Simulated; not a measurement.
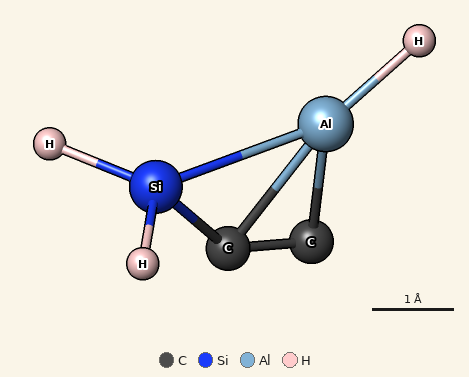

The structure as given in the input (ball-and-stick view, seen at a tilt). Sticks mark near contacts.

# Single-point calculation, with input and output: C$_{2}$H$_{3}$AlSi

System: C$_{2}$H$_{3}$AlSi.
Method: RKS r2SCAN-D4/def2-TZVPP.

The geometry comes from this level: PBE0-D4/def2-TZVP.

**Input**
```yaml
crystal:
  periodic: [false, false, false]
  atoms:
    - {symbol: C, position_ang: [-0.470205, -0.767627, 0.725394]}
    - {symbol: Si, position_ang: [-0.920574, 0.702826, -0.327245]}
    - {symbol: Al, position_ang: [1.302941, -0.210323, -0.158278]}
    - {symbol: C, position_ang: [0.485752, -1.509125, 1.074454]}
    - {symbol: H, position_ang: [2.803354, -0.119130, -0.604669]}
    - {symbol: H, position_ang: [-1.439632, 1.826581, 0.491322]}
    - {symbol: H, position_ang: [-1.905771, 0.345633, -1.378006]}
basis:
  gaussian: {orbitals: def2-TZVPP}
hamiltonian: {xc: r2scan, dispersion: d4}
```

Machine: 2 threads of Arm Neoverse V1, 23 GiB of memory available, shared host.

Run as:
```bash
dft run in.yaml --threads 2 --pin off --events-out ev --progress --plain --max-ram 4352MiB
```

**Log**
```
Functional definition: r2SCAN
  name "r2SCAN"
  cite "Furness, Kaplan, Ning, Perdew & Sun, J. Phys. Chem. Lett. 11, 8208 (2020) doi:10.1021/acs.jpclett.0c02405"
  cite "Furness, Kaplan, Ning, Perdew & Sun, J. Phys. Chem. Lett. 11, 9248 (2020) doi:10.1021/acs.jpclett.0c03077"
  parent r2scan
  parameter k0 = 0.174
  parameter k1 = 0.065
  parameter a1 = 4.9479
  exchange = r2scan_x(k0 = k0, k1 = k1, a1 = a1)
  correlation = r2scan_c
1094 factors; their error is unknown
mean field evaluation 1: about -16582.7419 eV, gradient 6.0e1 eV
mean field evaluation 2: about -16469.6096 eV, gradient 1.6e2 eV
mean field evaluation 4: about -16589.9123 eV, gradient 3.2e1 eV
mean field evaluation 8: about -16592.6253 eV, gradient 1.4e-1 eV
mean field evaluation 16: about -16592.6052 eV, gradient 6.0e-4 eV
mean field -16592.60524547 eV, -609.7669958992 hartree, gradient 2.4e-5 eV, S^2 0.000000; 0 other end points of the search recorded, 0 dependent functions left out
reference -16592.60525868 eV, -609.7669963846 hartree; 21, 21 occupied and 167, 167 virtual orbitals, 1094 factors
Total energy: -16592.64211381 eV, -609.7683507857 hartree
```

**Key numbers**

| quantity | value |
| --- | --- |
| outcome | converged |
| total energy | −16592.6421 eV |
| mean-field energy | −16592.6053 eV |
| dispersion energy | −0.0369 eV |
| SCF solution under orbital rotations | stable |
| wall time | 4.7 s (CPU time 8.9 s) |
| peak memory | 0.23 GiB |
